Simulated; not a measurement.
# Formation energy of Zn_i in ZnP₂O₆

A Zn interstitial, placed in a void with 5 neighbours (Zn_i) in ZnP₂O₆ (C2/c), in a supercell of 72 atoms, by LDA, at geometries from PBEsol. Formation energies are given with chemical potentials of the pure elements. For Zn this is the Zn-rich limit, where the defect costs the least; other conditions shift all charge states alike. Each straight piece belongs to one charge state, whose charge is the slope; dots mark the transition levels.

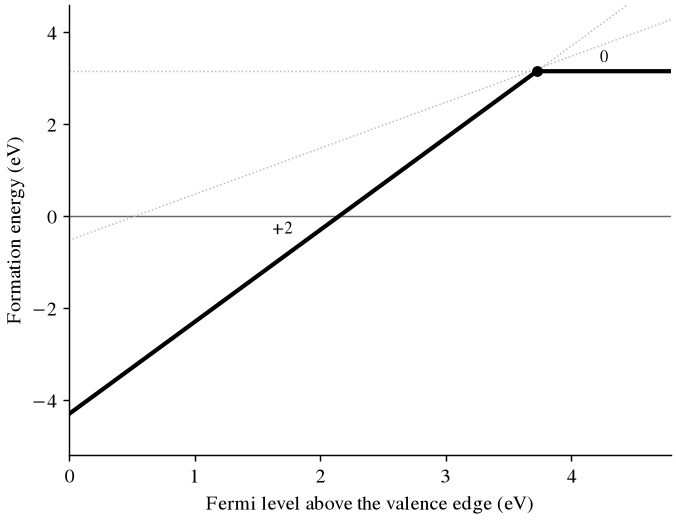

As the Fermi level rises through the gap, the lowest state goes +2 → 0. The transition level is ε(+2/0) = 3.73 eV, counted from the valence edge. +1 is never the lowest state: the defect goes from +2 straight to 0, which is called negative-U behaviour. The formation energy is negative below about 2.1 eV; the crystal would take up the defect until the Fermi level leaves that range.

| charge state | formation energy at the valence edge (eV) | at the conduction edge (eV) |
| --- | --- | --- |
| +2 | −4.30 | 5.28 |
| +1 | −0.53 | 4.27 |
| 0 | 3.15 | 3.15 |

Charge states from +2 to −1 were run. In charge state −1 carriers would sit in a band of the host, so it is left out. Only this site was run; in some charge states another one may be lower. The corrections for finite cell size reach 1.47 eV. LDA gives a gap of 4.79 eV, probably less than the measured one, and it can misplace deep levels by an eV or more. The host's structure is taken as given; whether ZnP₂O₆ has it at room conditions isn't tested.

Values given without a source come from calculations.

Measured cost of this study's runs, whether or not they are used above, all on 4 threads of Arm Neoverse V1, shared host:

| run | level | formula | atoms | charge | k-mesh | cutoff | wall time |
| --- | --- | --- | --- | --- | --- | --- | --- |
| SCF and fields at the nuclei | LDA, spin-polarised | Zn9P16O48 | 73 | -1 | 1×1×1 | 420 eV | 79 s |
| SCF | LDA | Zn9P16O48 | 73 | 0 | 1×1×1 | 420 eV | 32 s |
| SCF and fields at the nuclei | LDA, spin-polarised | Zn9P16O48 | 73 | +1 | 1×1×1 | 420 eV | 73 s |
| SCF | LDA | Zn9P16O48 | 73 | +2 | 1×1×1 | 420 eV | 31 s |
| SCF | LDA | ZnP2O6 | 36 | 0 | 1×1×2 | 420 eV | 7.3 s |
| SCF and bands | LDA | ZnP2O6 | 18 | 0 | 5×5×6 | 420 eV | 76 s |
| place-levels (post-processing) | LDA | Zn9P16O48 | 73 | 0 | – | – | 0.32 s |

Each time is that of one step. Some steps read the files of earlier runs, which need not all be listed here.
